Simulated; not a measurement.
**C: 5 runs along one coordinate**

System: C (P6₃/mmc, 4 atoms in the cell).
Method: Kohn-Sham DFT of a periodic cell, r2SCAN, built-in PAW, no spin polarisation.

The 5 runs differ only in the geometry, by an even scaling of the cell at fixed fractional positions. The structure derives from an entry of the Crystallography Open Database.

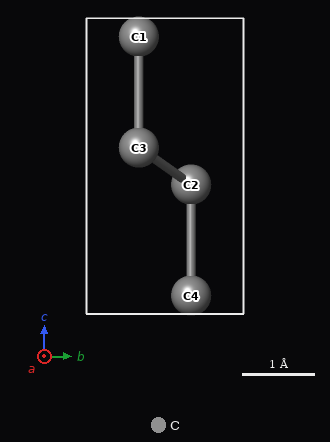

Figure 1. The structure of run 3 (ball-and-stick view of the cell of the calculation, along the a axis; atoms are numbered from 1 in the order of the input).

### Input of run 3
```yaml
crystal:
  lattice:
    - [2.5388031358, 0.0, 0.0]
    - [-1.2694015679, 2.1986680108, 0.0]
    - [0.0, 0.0, 4.1458762916]
  atoms:
    - { symbol: C, position: [0.6666666667, 0.3333333333, 0.9375] }
    - { symbol: C, position: [0.3333333333, 0.6666666667, 0.4375] }
    - { symbol: C, position: [0.6666666667, 0.3333333333, 0.5625] }
    - { symbol: C, position: [0.3333333333, 0.6666666667, 0.0625] }
hamiltonian:
  xc: r2scan
  pseudopotentials: { kind: paw }
kpoints:
  mp_grid: { grid: [12, 12, 7] }
scf:
  occupations: { method: fermi_dirac, width: 0.05 }
output:
  forces: true
  stress: true
  eigenvalues: true
```

Command:
```bash
dft run input.yaml --threads 2 --pin off --max-ram 5632MiB --backend cpu --events-out ev --progress --plain --runs-dir out
```

Lattice vectors (Å) and fractional positions of run 3:
```
   2.538803    0.000000    0.000000
  -1.269402    2.198668    0.000000
   0.000000    0.000000    4.145876
C   0.666667  0.333333  0.937500
C   0.333333  0.666667  0.437500
C   0.666667  0.333333  0.562500
C   0.333333  0.666667  0.062500
```

Run 2 differs from it as follows:
```diff
-    - [2.5388031358, 0.0, 0.0]
-    - [-1.2694015679, 2.1986680108, 0.0]
-    - [0.0, 0.0, 4.1458762916]
+    - [2.5051726443, 0.0, 0.0]
+    - [-1.2525863222, 2.1695431509, 0.0]
+    - [0.0, 0.0, 4.0909575564]
```

### Results, with one run withheld

```tsv
run	volume per atom (Å³)	free energy per atom, from the lowest run given (meV)	pressure (GPa)	gap on the mesh (eV)
1	5.332	25.59	30.05	3.45
2	5.559	?	?	?
3	5.786	0.00	−9.51	3.72
4	5.899	9.53	−17.29	3.77
5	6.012	24.32	−24.37	3.83
```

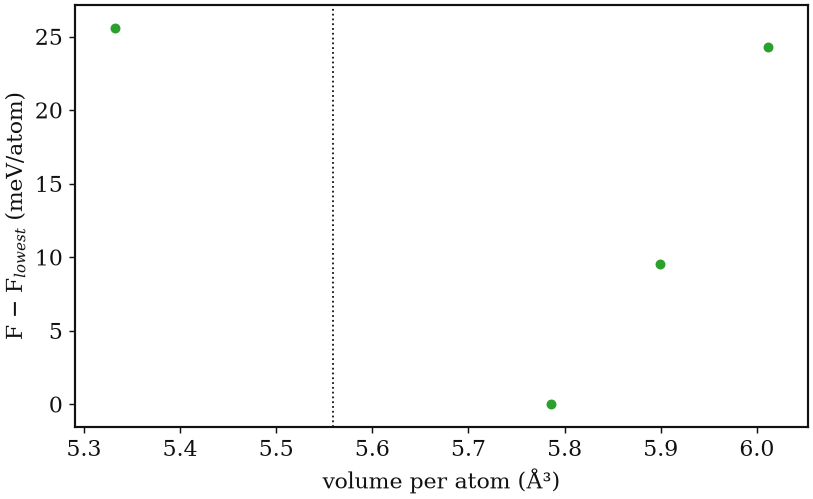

Figure 2. Free energy per atom of the runs given; the dotted line marks run 2.

What should run 2 give?

A quadratic polynomial in V^(−2/3) (the Birch–Murnaghan form), fitted to the 4 runs given, misses them by at most 0.03 meV per atom. With x = V^(−2/3) − 0.31167 Å⁻², it reads F = −2.0124 − 1178.1 x + 1.8187e+05 x² (meV per atom). At run 2 it gives −1.35 meV per atom, and the run itself gives −1.17. The slope of the fit gives a pressure −dF/dV of 8.37 GPa there, and the run prints 8.42 GPa. The two needn't agree exactly: the fit is approximate, and the printed stress is taken on a finite basis. The fit has its minimum at 5.659 Å³ per atom, where V d²F/dV² gives 454 GPa. Cell shape and fractional positions are held, so this is the stiffness under even scaling; the relaxed bulk modulus wasn't computed. The gap on the mesh goes, without turning, from 3.45 eV in run 1 to 3.83 eV in run 5; run 2 has 3.59 eV. These are gaps of this functional on this mesh, which can miss the band edges; they aren't the measured gap.

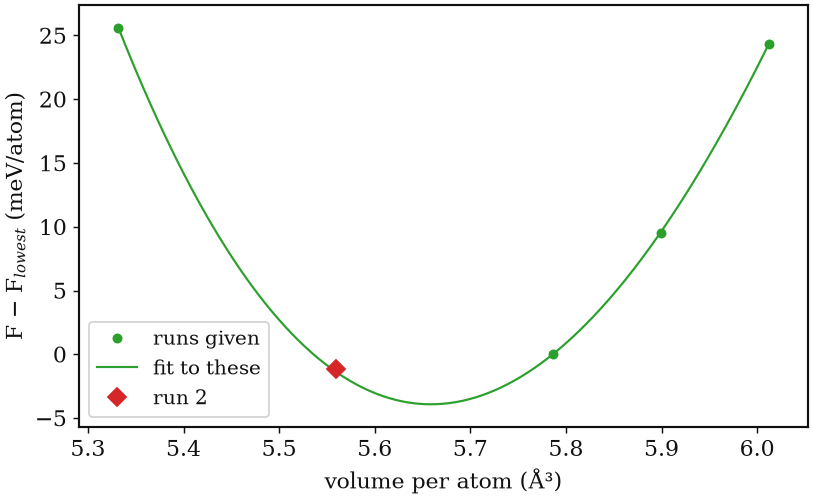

Figure 3. The fit and the withheld run.

### Output, shortened to warnings, some set-up lines, iterations and results (run 2)
```
Basis set: ecut = 500 eV, 573 PW (Γ), exchange–correlation on 80×80×120 points (64 copies of the dense FFT grid, shifted against one another)
Symmetry: 24 space group operations
k-points: 76 of 1008
Initial density: superposition of atomic densities (neutral atoms: chi_scale 0, normalization atom), corrected by the library's trained network
[...]
SCF iter   1: F=—  HF=-1005.961538 eV  |F-HF|=—  |Δ(HF+E_count)|=         —  Δρ=1.01e-2  dr2=7.90e-3  dr2_τ=8.05e-1  ethr=1.77e-3  ⟨swp⟩=6.1  Hψ=5483  notcnv=0
SCF iter   2: F=—  HF=-1006.077586 eV  |F-HF|=—  |Δ(HF+E_count)|=   1.16e-1  Δρ=5.99e-3  dr2=2.45e-3  dr2_τ=1.41e-4  ethr=4.94e-5  ⟨swp⟩=2.0  Hψ=2434  notcnv=0
SCF iter   3: F=—  HF=-1006.077579 eV  |F-HF|=—  |Δ(HF+E_count)|=   6.37e-6  Δρ=9.56e-4  dr2=6.52e-5  dr2_τ=1.73e-5  ethr=1.53e-5  ⟨swp⟩=2.1  Hψ=1513  notcnv=0
SCF iter   4: F=—  HF=-1006.077603 eV  |F-HF|=—  |Δ(HF+E_count)|=   2.35e-5  Δρ=1.32e-4  dr2=1.01e-6  dr2_τ=1.18e-7  ethr=4.07e-7  ⟨swp⟩=2.1  Hψ=1507  notcnv=0
SCF iter   5: F=-1006.077604 eV  HF=-1006.077604 eV  |F-HF|=3.87e-8  |Δ(HF+E_count)|=   1.49e-6  Δρ=2.47e-5  dr2=3.86e-8  dr2_τ=6.02e-9  ethr=6.33e-9  ⟨swp⟩=2.7  Hψ=1554  …
SCF iter   6: F=-1006.077604 eV  HF=-1006.077604 eV  |F-HF|=5.63e-11  |Δ(HF+E_count)|=   4.26e-8  Δρ=1.08e-6  dr2=7.81e-11  dr2_τ=1.08e-11  ethr=2.41e-10  ⟨swp⟩=2.8  Hψ=3412  …
SCF 1 converged in 6 iterations: F = -1006.077604 eV  dr2 = 7.81e-11
SCF converged after 6 iterations
Free energy (F): -1006.077604 eV
Harris-Foulkes:  -1006.077604 eV  (|F-HF|=5.63e-11)
Internal energy: -1006.077604 eV  (E = F + TS)
E sigma→0 (E₀):  -1006.077604 eV
Fermi energy:    15.774535 eV
--- Per-component energies (eV) ---
  E_band       = 64.452678
  E_kinetic    = 371.323560
  E_local      = -241.559067  (includes V_loc(G=0)·N_el)
  E_nonlocal   = 105.656885
  E_hartree    = 53.830127
  E_xc         = -192.533591
  E_vxc        = -266.100932  (∫ρ·V_xc dr)
  E_paw        = -403.110770  (= ΣΔE_a)
  E_vpaw       = -26.565161  (= ΣTr[D̂ρ^β])
  E_aug_tail   = 0.000017  (compensation charges beyond the density's cutoff)
  E_vtau       = 14.037160  (kinetic-family band-sum trace: ∫τ·v_τ [+ j·A + Jᵃ·Aᵃ] dr)
  E_ewald      = -699.585669
  E_core_change = -0.099095  (= ΣΔE_core)
  E_smearing   = -0.000000  (= −TS)
  E_closure    = 0.000000  (closes the sum)
  Σ components = -1006.077604   (vs F -1006.077604, Δ=0.00e0)
--- Forces (eV/Å), atoms counted from 1 ---
  atom   1  C     -0.00000000     0.00000000    -0.06515285
  atom   2  C      0.00000000    -0.00000000    -0.06515285
  atom   3  C      0.00000000     0.00000000     0.06515285
  atom   4  C     -0.00000000    -0.00000000     0.06515285
  max |Σ_I F_I| component: 5.55e-17 eV/Å
--- Stress (GPa, compression-positive) ---
       -0.870103      -0.000000       0.000000
       -0.000000      -0.870103       0.000000
        0.000000       0.000000      27.001139
  P = ⅓ Tr σ = 8.4203 GPa (84.203 kbar)
```
